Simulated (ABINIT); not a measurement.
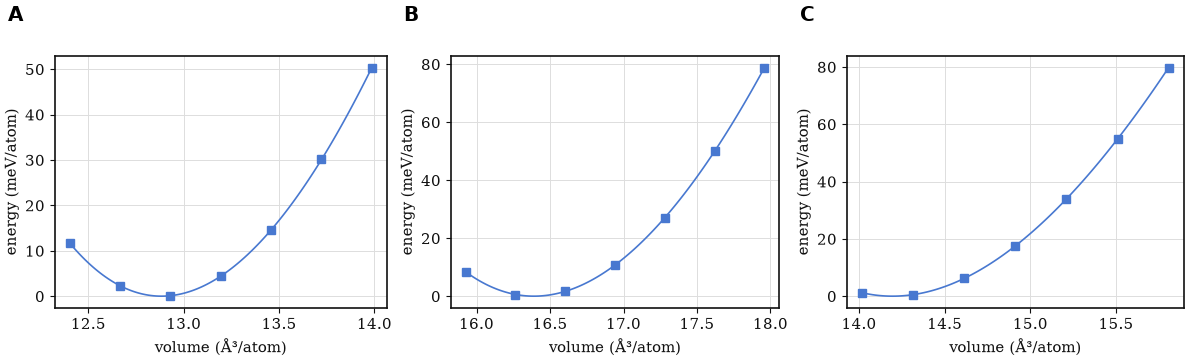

Each panel shows the energy against volume for one of these solids: Ta₃Cu, I4/mmm (No. 139); Ti₂C, R-3m (No. 166); ZrPbO₃, Pm-3m (No. 221).

Calculation (ABINIT 10.8.3): plane-wave DFT, no spin polarisation; energies at scaled volumes of the given cell, shape and fractions fixed, counted from the fit's minimum, third-order Birch-Murnaghan fit. Level: PBEsol.

Match the panels to the solids.

A is Ti₂C (energy from 0.11 meV/atom to 50.37 meV/atom, V0 12.88 Å³/atom, B0 196 GPa); B is Ta₃Cu (energy from 0.58 meV/atom to 78.86 meV/atom, V0 16.39 Å³/atom, B0 195 GPa); C is ZrPbO₃ (energy from 0.53 meV/atom to 79.81 meV/atom, V0 14.2 Å³/atom, B0 170 GPa).

For Ta₃Cu, limits of the calculation: pressures at fixed basis lie under the slope of the energies; shape and atomic fractions are frozen while scaling, which makes layered, chain and framework solids too stiff.

For Ti₂C, limits of the calculation: pressures at fixed basis lie under the slope of the energies; shape and atomic fractions are frozen while scaling, which makes layered, chain and framework solids too stiff.

For ZrPbO₃, limits of the calculation: pressures at fixed basis lie under the slope of the energies; spin-orbit coupling left out, heavy elements.

Run times: 3 timed runs behind this (PBEsol equation of state; inputs of 3 to 5 atoms) took 14 to 69 min of wall time each, on one thread of Arm Neoverse V1 or Arm Neoverse V2. Launch command: `abinit run.abi > log 2>&1`. The hosts were shared with other jobs.
